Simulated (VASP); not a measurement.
# TePt: energy above the lowest point against volume scale, fitted and tested on a withheld row

The database entry behind the starting cell differs from later determinations by our own check (c about 0.8 % long), so it need not match the best structure at ambient conditions.

System: TePt, 2 Te and 2 Pt in the cell, space group R-3m. From the study “A VASP study of TePt (r2SCAN + rVV10): structure first, properties next”.

Method: r2SCAN with rVV10; plane waves and PAW (Te, Pt) (VASP 6.6.1). Settings shared by all rows: PAW datasets (Te, Pt), PAW release PBE 64, 6×6×6 k-mesh, ENCUT 400 eV, ISMEAR 0, SIGMA 0.05 eV. Spin-orbit coupling is left out, and with elements this heavy it would split and shift bands near the Fermi level. The k-sampling is coarse for a metal, so the Fermi level, pressures and the shape of the cell carry errors. No search among competing phases was made, and a listed structure need not be the one stable at ambient conditions. All values are for a static lattice at zero temperature.

The table, with one value held back:

```
volume scale  energy above the lowest point (meV/atom)
        0.94                                     38.64
        0.96                                     16.60
        0.98                                      4.09
           1                                      0.00
        1.02                                         ?
        1.04                                     13.35
        1.06                                     29.12
```

Fit the rows given and predict the energy above the lowest point at volume scale = 1.02.

**Law.** Energy against volume follows the Birch–Murnaghan form, which is a polynomial in the Eulerian strain: third order, a cubic in t = (V/1)^(−2/3) − 1. In symbols, E = c0 + c1 t + c2 t² + c3 t³, with energy above the lowest point in meV/atom.

**Fit.** Least squares on 6 rows gives c0 = 0.0087211, c1 = 14.961, c2 = 20913.9 and c3 = 12219.2.

```
volume scale          t  computed     fit  computed − fit
        0.94   0.042113     38.64  38.642          -0.002
        0.96   0.027588     16.60  16.596           0.004
        0.98    0.01356      4.09   4.087           0.003
           1          0      0.00   0.009          -0.009
        1.04  -0.025808     13.35  13.343           0.007
        1.06  -0.038101     29.12  29.123          -0.003
```

The slope vanishes at t = -3.58e-4, so the minimum lies at V = 1 × (1 + t)^(−3/2) = 1.001.

Shape and fractional positions are held, so this modulus can lie above that of a cell free to relax.

**Prediction.** At volume scale = 1.02, t = -0.013115, so the law predicts 3.382 meV/atom. The computed value is 3.37 meV/atom, 0.012 below the prediction. The row lies between fitted rows, so this is an interpolation. The miss is 2.3 times the rms residual of the fit, 0.005.

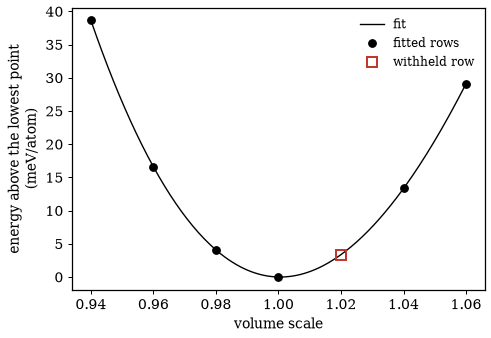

The rows, the fitted law and the withheld row.

Measured cost of this study's runs, whether or not they are used above (VASP, SCF, r2SCAN+rVV10, TePt, 4 atoms, k-mesh 6×6×6, cutoff 400 eV): 7 runs, 82 s to 1.7 min each, on 4 MPI ranks of Intel Xeon Platinum 8375C at 2.90GHz (Ice Lake), shared host.

[Lines on the potential files, build, host, timing and source positions are cut from VASP's logs without a mark.]

[Logs are printed without paths, hosts, clocks, repeated set-up lines and the standing remarks that a program may print on its own settings, such as how far it seeks lower states.]

[Hosts, paths, dates, database ids (printed as entryN), source tags and the programs' standing remarks are cut or masked in the printed files.]

[A measured line is paired with the nearest computed mode of its activity, which favours agreement.]

[In band tables of VASP the shares of atoms and orbitals are scaled to a sum of 1 inside the atoms' spheres.]
